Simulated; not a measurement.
Run report: YHg, elastic-constant calculation

System: YHg (Pm-3m, 2 atoms in the cell).
Method: DFT, PBEsol, plane waves, PAW, Ueff = 5 eV on Y d, no spin polarisation.

The structure derives from an entry of the Crystallography Open Database.

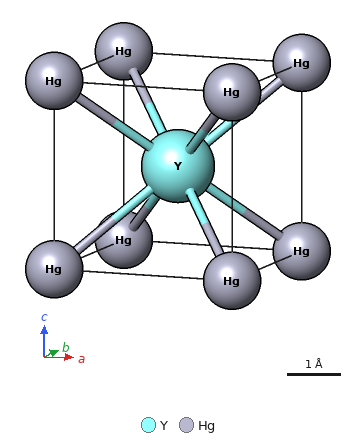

Fig. 1: The structure as given in the input (ball-and-stick view of the cell of the calculation, seen slightly off an axis). Near neighbours in the crystal (not all of them lie inside the picture): Y has 8 Hg at 3.17 Å; Hg has 8 Y at 3.17 Å.

The input:
```yaml
crystal:
  lattice:
    - [3.66551027153, 0.0, 0.0]
    - [0.0, 3.66551027153, 0.0]
    - [0.0, 0.0, 3.66551027153]
  atoms:
    - { symbol: "Y", position: [0.5, 0.5, 0.5] }
    - { symbol: Hg, position: [0.0, 0.0, 0.0] }
kpoints:
  mp_grid: { grid: [12, 12, 12] }
scf:
  occupations: { method: fermi_dirac, width: 0.08 }
hamiltonian:
  xc: pbesol
  pseudopotentials: { kind: paw }
  hubbard: { sites: [{ species: "Y", l: d, u_eff: 5.0 }], double_counting: fll }
elastic:
  mode: relaxed_ion
  stencil: two_point
  amplitude: 0.005
```

Run as:
```bash
dft run input.yaml --threads 1 --pin off --max-ram 2560MiB --backend cpu --events-out ev --progress --plain --runs-dir out
```

What the program printed:
```
Y: projections on atomic orbitals take those of the free atom [Ar 3d10] 4s2 4p6 4d1 5s2, of charge +0.00 (hamiltonian.pseudopotentials.projection_atoms); the dataset's partial waves leave at most 3.7e-6 of an orbital's norm unspanned inside its sphere
Hg: projections on atomic orbitals take those of the free atom [Kr 4d10 4f14] 5s2 5p6 5d10 6s2, of charge +0.00 (hamiltonian.pseudopotentials.projection_atoms); the dataset's partial waves leave at most 1.0e-4 of an orbital's norm unspanned inside its sphere
Engine: dft, x86_64-unknown-linux-gnu
Pseudopotentials: kind: paw
Pseudopotential: Y, paw, valence charge 11, recommended cutoff 420 eV (normal), Y.paw
Pseudopotential: Hg, paw, valence charge 20, recommended cutoff 420 eV (normal), Hg.paw
Functional definition: PBEsol
  exchange = pbesol_x
  correlation = pbesol_c
Crystal: 2 atoms, lattice volume = 49.250 Å³
Basis set: ecut = 420 eV, 949 PW (Γ), exchange–correlation on 50×50×50 points (8 copies of the dense FFT grid, shifted against one another)
Bands: 20, of which v1, the nominal top of the filled ones, is band 16 counted from 1 (15 counted from 0)
Symmetry: 48 space group operations
Space group: Pm-3m (ITA 221), of the structure as read, at distance tolerance 3.7e-5 Å
k-points: 84 of 1728
Non-local potential: Y, projectors of the file, l = 0: 3, l = 1: 2, l = 2: 2, l = 3: 1
Non-local potential: Hg, projectors of the file, l = 0: 3, l = 1: 2, l = 2: 2, l = 3: 1
PAW form: soft (Blöchl's): semilocal exchange-correlation on the pseudo side does not see the compensation charge
PAW frozen core: Y, regenerated for the run's functional, and the local potential with it (the file was generated under x = pbe(κ = 0.804, μ = 0.2195149727645171), c = pbe(β = 0.06672455060314922))
PAW frozen core: Hg, regenerated for the run's functional, and the local potential with it (the file was generated under x = pbe(κ = 0.804, μ = 0.2195149727645171), c = pbe(β = 0.06672455060314922))
PAW one-centre angular grid: Y, 590 points (default); XC on 64 Gauss nodes
PAW one-centre angular grid: Hg, 590 points (default); XC on 64 Gauss nodes
Initial density: superposition of atomic densities (chi_scale 0.1, normalization cell, long waves kept (reshape's long-wave potential 0.00 eV rms))
Initial wavefunctions: pseudopotential atomic-orbital guess
Functional: x = pbesol(κ = 0.804, μ = 0.12345679012345678), c = pbesol(β = 0.046)
SCF iter   1: F=—  HF=-17461.046521 eV  |F-HF|=—  |Δ(HF+E_count)|=         —  Δρ=8.59e-2  dr2=5.34e0  ethr=3.10e-3  ⟨swp⟩=4.7  Hψ=6600  notcnv=0
preconditioner: auto → Kerker (q_TF=auto, 2.526 Å⁻¹)  [metal: Δε(μ)=0.019 eV  Ē_g=7.180 eV  σ=0.080 eV  W_gap=0.06  n_scr=18 (ndim 8)  ℏωp=20.5 eV  f_vac=0.000  D(μ)=2.55/eV (n_scr^D=26)]
SCF iter   2: F=—  HF=-17460.065087 eV  |F-HF|=—  |Δ(HF+E_count)|=   9.81e-1  Δρ=2.97e-2  dr2=6.99e-1  ethr=3.10e-3  ⟨swp⟩=2.1  Hψ=3971  notcnv=0
SCF iter   3: F=—  HF=-17459.968063 eV  |F-HF|=—  |Δ(HF+E_count)|=   9.70e-2  Δρ=1.03e-2  dr2=5.42e-2  ethr=2.25e-3  ⟨swp⟩=2.1  Hψ=3068  notcnv=0
SCF iter   4: F=—  HF=-17459.974743 eV  |F-HF|=—  |Δ(HF+E_count)|=   6.68e-3  Δρ=2.39e-3  dr2=1.90e-3  ethr=1.75e-4  ⟨swp⟩=2.1  Hψ=2792  notcnv=0
SCF iter   5: F=—  HF=-17459.975162 eV  |F-HF|=—  |Δ(HF+E_count)|=   4.19e-4  Δρ=4.20e-4  dr2=7.57e-5  ethr=6.14e-6  ⟨swp⟩=2.1  Hψ=2713  notcnv=0
SCF iter   6: F=—  HF=-17459.975198 eV  |F-HF|=—  |Δ(HF+E_count)|=   3.63e-5  Δρ=6.70e-5  dr2=2.52e-6  ethr=2.44e-7  ⟨swp⟩=2.0  Hψ=2303  notcnv=0
SCF iter   7: F=—  HF=-17459.975200 eV  |F-HF|=—  |Δ(HF+E_count)|=   1.41e-6  Δρ=2.42e-5  dr2=3.55e-7  ethr=8.13e-9  ⟨swp⟩=1.4  Hψ=1987  notcnv=0
SCF iter   8: F=—  HF=-17459.975200 eV  |F-HF|=—  |Δ(HF+E_count)|=   1.65e-8  Δρ=2.41e-6  dr2=3.29e-9  ethr=1.15e-9  ⟨swp⟩=2.2  Hψ=2279  notcnv=0
SCF iter   9: F=—  HF=-17459.975200 eV  |F-HF|=—  |Δ(HF+E_count)|=  5.46e-10  Δρ=5.59e-7  dr2=2.96e-10  ethr=1.06e-11  ⟨swp⟩=2.5  Hψ=2526  notcnv=0
SCF iter  10: F=—  HF=-17459.975200 eV  |F-HF|=—  |Δ(HF+E_count)|=  4.37e-11  Δρ=2.05e-7  dr2=2.16e-11  ethr=9.55e-13 (applied; sched 1.00e-12)  ⟨swp⟩=2.0  Hψ=2172  notcnv=0
SCF iter  11: F=—  HF=-17459.975200 eV  |F-HF|=—  |Δ(HF+E_count)|=  1.09e-11  Δρ=2.44e-8  dr2=1.31e-13  ethr=6.98e-14 (applied; sched 1.00e-12)  ⟨swp⟩=2.2  Hψ=2449  notcnv=0
SCF iter  12: F=-17459.975200 eV  HF=-17459.975200 eV  |F-HF|=3.64e-12  |Δ(HF+E_count)|=  3.64e-12  Δρ=6.89e-9  dr2=2.27e-14  ethr=1.00e-12  ⟨swp⟩=4.1  Hψ=5171  notcnv=0
SCF 1 converged in 12 iterations: F = -17459.975200 eV  dr2 = 2.27e-14
  greatest PAW one-centre occupation: 1.000 electrons in one spin orbital (limit 2), on the Hg atom at site 1 (counted from 0), in its partial waves of l = 0
Crystal: 2 atoms, lattice volume = 49.003 Å³
Symmetry: 16 space group operations
k-points: 196 of 1728
Initial density: handed on by an earlier stage of this run
Initial wavefunctions: those handed on with the density
iter 1 solved again at ethr=1.17e-6 eV; its pass at ethr=3.10e-3 eV (dr2=3.63e-4 eV) is discarded
SCF iter   1: F=—  HF=-17459.964473 eV  |F-HF|=—  |Δ(HF+E_count)|=         —  Δρ=5.80e-4  dr2=3.14e-4  ethr=1.17e-6  ⟨swp⟩=2.2  Hψ=20279  notcnv=0
preconditioner: auto → Kerker (q_TF=auto, 2.528 Å⁻¹)  [metal: Δε(μ)=0.013 eV  Ē_g=8.751 eV  σ=0.080 eV  W_gap=0.04  n_scr=18 (ndim 8)  ℏωp=20.5 eV  f_vac=0.000  D(μ)=1.06/eV (n_scr^D=6)]
SCF iter   2: F=—  HF=-17459.964424 eV  |F-HF|=—  |Δ(HF+E_count)|=   4.84e-5  Δρ=3.10e-4  dr2=9.92e-5  ethr=1.01e-6  ⟨swp⟩=2.2  Hψ=5272  notcnv=0
SCF iter   3: F=—  HF=-17459.964394 eV  |F-HF|=—  |Δ(HF+E_count)|=   3.04e-5  Δρ=8.57e-5  dr2=8.18e-6  ethr=3.20e-7  ⟨swp⟩=2.0  Hψ=5204  notcnv=0
SCF iter   4: F=—  HF=-17459.964394 eV  |F-HF|=—  |Δ(HF+E_count)|=   3.27e-7  Δρ=2.62e-5  dr2=3.81e-7  ethr=2.64e-8  ⟨swp⟩=2.0  Hψ=5112  notcnv=0
SCF iter   5: F=—  HF=-17459.964394 eV  |F-HF|=—  |Δ(HF+E_count)|=   2.09e-7  Δρ=7.06e-6  dr2=2.40e-8  ethr=1.23e-9  ⟨swp⟩=2.0  Hψ=6680  notcnv=0
SCF iter   6: F=—  HF=-17459.964394 eV  |F-HF|=—  |Δ(HF+E_count)|=   1.62e-9  Δρ=1.47e-6  dr2=1.27e-9  ethr=7.73e-11  ⟨swp⟩=2.1  Hψ=5742  notcnv=0
SCF iter   7: F=—  HF=-17459.964394 eV  |F-HF|=—  |Δ(HF+E_count)|=  9.82e-11  Δρ=3.45e-7  dr2=6.66e-11  ethr=4.10e-12  ⟨swp⟩=2.3  Hψ=5275  notcnv=0
SCF iter   8: F=—  HF=-17459.964394 eV  |F-HF|=—  |Δ(HF+E_count)|=  7.28e-12  Δρ=8.97e-8  dr2=6.38e-12  ethr=2.15e-13 (applied; sched 1.00e-12)  ⟨swp⟩=2.4  Hψ=6290  notcnv=0
SCF iter   9: F=—  HF=-17459.964394 eV  |F-HF|=—  |Δ(HF+E_count)|=  3.64e-12  Δρ=1.55e-8  dr2=1.21e-13  ethr=2.06e-14 (applied; sched 1.00e-12)  ⟨swp⟩=2.0  Hψ=5376  notcnv=0
SCF iter  10: F=-17459.964394 eV  HF=-17459.964394 eV  |F-HF|=3.64e-12  |Δ(HF+E_count)|=    0.00e0  Δρ=3.31e-9  dr2=3.17e-15  ethr=1.00e-12  ⟨swp⟩=3.8  Hψ=11115  notcnv=0
SCF 2 converged in 10 iterations: F = -17459.964394 eV  dr2 = 3.17e-15
Crystal: 2 atoms, lattice volume = 49.496 Å³
iter 1 solved again at ethr=1.80e-9 eV; its pass at ethr=3.10e-3 eV (dr2=5.57e-7 eV) is discarded
SCF iter   1: F=—  HF=-17459.985173 eV  |F-HF|=—  |Δ(HF+E_count)|=         —  Δρ=2.16e-4  dr2=5.64e-7  ethr=1.80e-9  ⟨swp⟩=2.1  Hψ=19733  notcnv=0
preconditioner: auto → Kerker (q_TF=auto, 2.524 Å⁻¹)  [metal: Δε(μ)=0.017 eV  Ē_g=8.720 eV  σ=0.080 eV  W_gap=0.05  n_scr=18 (ndim 8)  ℏωp=20.4 eV  f_vac=0.000  D(μ)=1.07/eV (n_scr^D=6)]
SCF iter   2: F=—  HF=-17459.985179 eV  |F-HF|=—  |Δ(HF+E_count)|=   5.89e-6  Δρ=1.10e-4  dr2=1.65e-7  ethr=1.80e-9  ⟨swp⟩=1.0  Hψ=3920  notcnv=0
SCF iter   3: F=—  HF=-17459.985181 eV  |F-HF|=—  |Δ(HF+E_count)|=   2.02e-6  Δρ=2.80e-6  dr2=4.21e-9  ethr=5.32e-10  ⟨swp⟩=1.9  Hψ=4143  notcnv=0
SCF iter   4: F=—  HF=-17459.985181 eV  |F-HF|=—  |Δ(HF+E_count)|=  4.37e-11  Δρ=5.84e-7  dr2=1.64e-10  ethr=1.36e-11  ⟨swp⟩=2.1  Hψ=4900  notcnv=0
SCF iter   5: F=—  HF=-17459.985181 eV  |F-HF|=—  |Δ(HF+E_count)|=  3.64e-12  Δρ=1.97e-7  dr2=1.77e-11  ethr=5.29e-13 (applied; sched 1.00e-12)  ⟨swp⟩=2.0  Hψ=6708  notcnv=0
SCF iter   6: F=—  HF=-17459.985181 eV  |F-HF|=—  |Δ(HF+E_count)|=  3.64e-12  Δρ=6.10e-8  dr2=2.21e-12  ethr=5.71e-14 (applied; sched 1.00e-12)  ⟨swp⟩=2.2  Hψ=6819  notcnv=0
SCF iter   7: F=-17459.985181 eV  HF=-17459.985181 eV  |F-HF|=1.09e-11  |Δ(HF+E_count)|=    0.00e0  Δρ=1.09e-8  dr2=6.71e-14  ethr=1.00e-12  ⟨swp⟩=2.9  Hψ=13859  notcnv=0
SCF 3 converged in 7 iterations: F = -17459.985181 eV  dr2 = 6.71e-14
Crystal: 2 atoms, lattice volume = 49.249 Å³
Symmetry: 8 space group operations
k-points: 301 of 1728
iter 1 solved again at ethr=1.93e-7 eV; its pass at ethr=3.10e-3 eV (dr2=5.97e-5 eV) is discarded
SCF iter   1: F=—  HF=-17459.974994 eV  |F-HF|=—  |Δ(HF+E_count)|=         —  Δρ=1.75e-4  dr2=9.48e-6  ethr=1.93e-7  ⟨swp⟩=2.4  Hψ=31185  notcnv=0
preconditioner: auto → Kerker (q_TF=auto, 2.526 Å⁻¹)  [metal: Δε(μ)=0.003 eV  Ē_g=8.740 eV  σ=0.080 eV  W_gap=0.01  n_scr=18 (ndim 8)  ℏωp=20.5 eV  f_vac=0.000  D(μ)=1.07/eV (n_scr^D=6)]
SCF iter   2: F=—  HF=-17459.975009 eV  |F-HF|=—  |Δ(HF+E_count)|=   1.49e-5  Δρ=1.26e-4  dr2=5.68e-6  ethr=3.06e-8  ⟨swp⟩=1.5  Hψ=6240  notcnv=0
SCF iter   3: F=—  HF=-17459.975019 eV  |F-HF|=—  |Δ(HF+E_count)|=   1.04e-5  Δρ=3.93e-5  dr2=8.86e-7  ethr=1.83e-8  ⟨swp⟩=2.5  Hψ=8977  notcnv=0
SCF iter   4: F=—  HF=-17459.975019 eV  |F-HF|=—  |Δ(HF+E_count)|=   6.49e-7  Δρ=5.77e-6  dr2=1.00e-8  ethr=2.86e-9  ⟨swp⟩=2.1  Hψ=9195  notcnv=0
SCF iter   5: F=—  HF=-17459.975019 eV  |F-HF|=—  |Δ(HF+E_count)|=   1.05e-8  Δρ=1.37e-6  dr2=4.93e-10  ethr=3.24e-11  ⟨swp⟩=2.2  Hψ=9385  notcnv=0
SCF iter   6: F=—  HF=-17459.975019 eV  |F-HF|=—  |Δ(HF+E_count)|=  3.27e-10  Δρ=2.62e-7  dr2=2.22e-11  ethr=1.59e-12  ⟨swp⟩=2.2  Hψ=9105  notcnv=0
SCF iter   7: F=—  HF=-17459.975019 eV  |F-HF|=—  |Δ(HF+E_count)|=  1.82e-11  Δρ=1.00e-7  dr2=4.27e-12  ethr=7.17e-14 (applied; sched 1.00e-12)  ⟨swp⟩=2.0  Hψ=10367  notcnv=0
SCF iter   8: F=—  HF=-17459.975019 eV  |F-HF|=—  |Δ(HF+E_count)|=  3.64e-12  Δρ=2.74e-8  dr2=3.27e-13  ethr=1.38e-14 (applied; sched 1.00e-12)  ⟨swp⟩=2.0  Hψ=10138  notcnv=0
SCF iter   9: F=-17459.975019 eV  HF=-17459.975019 eV  |F-HF|=3.64e-12  |Δ(HF+E_count)|=  1.09e-11  Δρ=4.52e-9  dr2=6.44e-15  ethr=1.00e-12  ⟨swp⟩=4.0  Hψ=18318  notcnv=0
SCF 4 converged in 9 iterations: F = -17459.975019 eV  dr2 = 6.44e-15
iter 1 solved again at ethr=8.47e-10 eV; its pass at ethr=3.10e-3 eV (dr2=2.63e-7 eV) is discarded
SCF iter   1: F=—  HF=-17459.975015 eV  |F-HF|=—  |Δ(HF+E_count)|=         —  Δρ=1.59e-4  dr2=2.63e-7  ethr=8.47e-10  ⟨swp⟩=2.1  Hψ=29883  notcnv=0
preconditioner: auto → Kerker (q_TF=auto, 2.526 Å⁻¹)  [metal: Δε(μ)=0.003 eV  Ē_g=8.743 eV  σ=0.080 eV  W_gap=0.01  n_scr=18 (ndim 8)  ℏωp=20.5 eV  f_vac=0.000  D(μ)=1.07/eV (n_scr^D=6)]
SCF iter   2: F=—  HF=-17459.975018 eV  |F-HF|=—  |Δ(HF+E_count)|=   2.81e-6  Δρ=8.09e-5  dr2=6.87e-8  ethr=8.47e-10  ⟨swp⟩=1.0  Hψ=6020  notcnv=0
SCF iter   3: F=—  HF=-17459.975019 eV  |F-HF|=—  |Δ(HF+E_count)|=   9.67e-7  Δρ=7.10e-7  dr2=3.30e-10  ethr=2.22e-10  ⟨swp⟩=1.0  Hψ=6035  notcnv=0
SCF iter   4: F=—  HF=-17459.975019 eV  |F-HF|=—  |Δ(HF+E_count)|=  3.64e-12  Δρ=3.09e-7  dr2=5.12e-11  ethr=1.06e-12  ⟨swp⟩=2.6  Hψ=8831  notcnv=0
SCF iter   5: F=—  HF=-17459.975019 eV  |F-HF|=—  |Δ(HF+E_count)|=  1.09e-11  Δρ=5.99e-8  dr2=2.12e-12  ethr=1.65e-13 (applied; sched 1.00e-12)  ⟨swp⟩=2.2  Hψ=9886  notcnv=0
SCF iter   6: F=—  HF=-17459.975019 eV  |F-HF|=—  |Δ(HF+E_count)|=  3.64e-12  Δρ=2.08e-8  dr2=2.41e-13  ethr=6.84e-15 (applied; sched 1.00e-12)  ⟨swp⟩=1.9  Hψ=7723  notcnv=0
SCF iter   7: F=-17459.975019 eV  HF=-17459.975019 eV  |F-HF|=3.64e-12  |Δ(HF+E_count)|=  3.64e-12  Δρ=3.27e-9  dr2=5.67e-15  ethr=1.00e-12  ⟨swp⟩=4.0  Hψ=17906  notcnv=0
SCF 5 converged in 7 iterations: F = -17459.975019 eV  dr2 = 5.67e-15
SCF converged after 12 iterations
Free energy (F): -17459.975200 eV
Harris-Foulkes:  -17459.975200 eV  (|F-HF|=3.64e-12)
Internal energy: -17459.953328 eV  (E = F + TS)
E sigma→0 (E₀):  -17459.964264 eV
Entropy (-TS):   -0.021872 eV (-10.936 meV/atom)
Fermi energy:    14.975948 eV
--- Per-component energies (eV) ---
  E_band       = -487.540944
  E_kinetic    = 909.440531
  E_local      = -3306.804012  (includes V_loc(G=0)·N_el)
  E_nonlocal   = 123.436295
  E_hartree    = 1371.088288
  E_xc         = -392.991570
  E_vxc        = -462.925084  (∫ρ·V_xc dr)
  E_hubbard    = 4.042514  (on-site DFT+U / exact-exchange correction)
  E_vhub       = 2.783387  (the Hubbard potential's part of the band-sum identity)
  E_paw        = -12572.015134  (= ΣΔE_a)
  E_vpaw       = -495.649529  (= ΣTr[D̂ρ^β])
  E_aug_tail   = 0.000882  (compensation charges beyond the density's cutoff)
  E_ewald      = -3596.628546
  E_core_change = 0.477424  (= ΣΔE_core)
  E_smearing   = -0.021872  (= −TS)
  E_closure    = -0.000000  (closes the sum)
  Σ components = -17459.975200   (vs F -17459.975200, Δ=0.00e0)
--- Forces (eV/Å), atoms counted from 1 ---
  atom   1  Y      0.00000000     0.00000000     0.00000000
  atom   2  Hg    -0.00000000     0.00000000     0.00000000
  max |Σ_I F_I| component: 3.36e-29 eV/Å
--- Stress (GPa, compression-positive) ---
        6.761106       0.000000       0.000000
        0.000000       6.761106       0.000000
        0.000000       0.000000       6.761106
  P = ⅓ Tr σ = 6.7611 GPa (67.611 kbar)
--- Band table (eV; the first three rows and the last of 84) ---
  k-point 0: bands = ["-101.1346", "-49.4865", "-49.4865", "-49.4865", "-29.6116", "-9.4766", "-9.4766", "-9.4766", "6.0159", "6.6172", "6.6172", "7.1647", "7.1647", "7.1647", "15.8130", "15.8130", "18.5090", "18.5090", "18.5090", "18.6299"]
  k-point 1: bands = ["-101.1346", "-49.4864", "-49.4863", "-49.4863", "-29.6103", "-9.4928", "-9.4753", "-9.4753", "6.1161", "6.6227", "6.6536", "7.1549", "7.1549", "7.1682", "15.7547", "15.7985", "17.8356", "17.8356", "18.0532", "18.6117"]
  k-point 2: bands = ["-101.1346", "-49.4862", "-49.4858", "-49.4858", "-29.6043", "-9.5382", "-9.4719", "-9.4719", "6.3849", "6.6379", "6.7852", "7.1288", "7.1288", "7.1779", "15.2795", "15.7586", "17.1966", "17.1966", "17.5936", "18.5623"]
  k-point 83: bands = ["-101.1345", "-49.4818", "-49.4818", "-49.4818", "-29.5626", "-9.6729", "-9.6729", "-9.6729", "6.7928", "6.7928", "6.7928", "7.5978", "7.5978", "12.3280", "12.9589", "12.9589", "12.9589", "19.3871", "19.3871", "19.3871"]
Occupation matrices written to [file]
--- Elastic constants: 2 strain directions × 2 members + reference (group order 48) ---
  dense FFT box of the reference and of every strained cell: 25×25×25
  strains applied: 11, 23; error gains: componentwise 1.00 (the most a stress slope's error grows in a printed constant), spectral 1.73 (1 for all six strains in a standard setting)
  C = ∂σ_k/∂η_j (tension-positive GPa; Voigt order 11 22 33 23 13 12):
       107.513     66.694     66.694     -0.000     -0.000     -0.000
        66.694    107.513     66.694     -0.000     -0.000     -0.000
        66.694     66.694    107.513     -0.000     -0.000     -0.000
         0.000     -0.000     -0.000     43.855      0.000      0.000
         0.000      0.000     -0.000     -0.000     43.855     -0.000
         0.000     -0.000     -0.000      0.000      0.000     43.855
  reference stress σ⁰ (GPa):     -6.761     -6.761     -6.761     -0.000     -0.000     -0.000
  C* (energy form; C + prestress term) asymmetry max|C*_kj − C*_jk| = 1.421e-14 GPa — a small one proves nothing (zero by symmetry where the batch's group is 432, −43m or m−3m); a large one is finite-difference/SCF noise where every solve meets its electron count
  moduli (Voigt/Reuss/Hill, GPa): K = 80.30/80.30/80.30   G = 34.48/30.05/32.26   E = 85.36   ν = 0.323
  mechanically stable: yes (min eigenvalue of sym C = 40.82 GPa)
  strain η (Voigt 11):  stress-route row diagonal C_11 = 107.51 GPa, energy-path curvature d²(F+E_count+ΔE)/dδ²/Ω₀ = 107.45 GPa
         δ    σ_11 (GPa)             F (eV)   n_scf  n_hpsi   n_pw
    -5.000e-3      -7.3037      -17459.9643939      10   78869    976   relax 0 steps, max|allowed force component| 7.92e-29 eV/Å
     5.000e-3      -6.2286      -17459.9851811       7   62602    992   relax 0 steps, max|allowed force component| 2.27e-30 eV/Å
  strain η (Voigt 23):  stress-route row diagonal C_44 = 43.86 GPa, energy-path curvature d²(F+E_count+ΔE)/dδ²/Ω₀ = 47.17 GPa
         δ    σ_23 (GPa)             F (eV)   n_scf  n_hpsi   n_pw
    -5.000e-3      -0.2193      -17459.9750188       9  116800    980   relax 0 steps, max|allowed force component| 1.97e-31 eV/Å
     5.000e-3       0.2193      -17459.9750188       7   90152    980   relax 0 steps, max|allowed force component| 6.31e-30 eV/Å
```

File elastic.tsv:
```
# convention: tension-positive GPa; Voigt order 11 22 33 23 13 12; engineering shear strains; stresses and constants hold the Pulay correction, whose part of sigma0, of c and of each member's stress the lines and columns named pulay_correction_..._gpa give (of
# sigma0_gpa = -6.7611062505e0 -6.7611062505e0 -6.7611062505e0 -0.0000000000e0 -0.0000000000e0 -0.0000000000e0
# pulay_correction_sigma0_gpa = -2.4194816072e-2 -2.4194816072e-2 -2.4194816072e-2 -0.0000000000e0 -0.0000000000e0 -2.4738736391e-21
# published_state_doubts = filled_band_counts_differ_across_k_points
# c_energy_asymmetry_gpa = 1.4210854715e-14
# group_order = 48
# error_gain_componentwise = 1.0000000000e0	error_gain_spectral = 1.7320508076e0
# k_voigt_gpa = 8.0300480831e1	k_reuss_gpa = 8.0300480831e1	k_hill_gpa = 8.0300480831e1
# g_voigt_gpa = 3.4476903638e1	g_reuss_gpa = 3.0047828761e1	g_hill_gpa = 3.2262366199e1
# youngs_gpa = 8.5355932686e1	poisson = 3.2284055296e-1
# min_eigenvalue_gpa = 4.0818568726e1	stable = true
# k	c_k1_gpa	c_k2_gpa	c_k3_gpa	c_k4_gpa	c_k5_gpa	c_k6_gpa	c_energy_k1_gpa	c_energy_k2_gpa	c_energy_k3_gpa	c_energy_k4_gpa	c_energy_k5_gpa	c_energy_k6_gpa	pulay_correction_c_k1_gpa	pulay_correction_c_k2_gpa	pulay_correction_c_k3_gpa	pulay_correction_c_k4_gpa	pu
```

Key numbers:

```json
{"quantity": "outcome", "value": "converged"}
{"quantity": "space group (tolerance 0.01 Å)", "value": "Pm-3m (221)"}
{"quantity": "electrons treated", "value": "31"}
{"quantity": "free energy", "value": "−17459.9752 eV"}
{"quantity": "Fermi energy", "value": "14.976 eV"}
{"quantity": "pressure", "value": "6.76 GPa"}
{"quantity": "largest force (length of the vector)", "value": "under 0.001 eV/Å"}
{"quantity": "hardware", "value": "1 thread of Intel Xeon @ 2.50GHz (Skylake/Cascade Lake), 16 GiB of memory available, shared host"}
{"quantity": "wall time", "value": "87 s"}
{"quantity": "peak memory", "value": "0.77 GiB"}
```

Notes:

Settings chosen away from the usual ones: hamiltonian.hubbard = {"sites": [{"species": "Y", "l": "d", "u_eff": 5.0}], "double_counting": "fll"}. Spin–orbit coupling is left out, which matters for Hg. The cell is under a pressure of 6.8 GPa at this level, so it is not at its equilibrium volume.
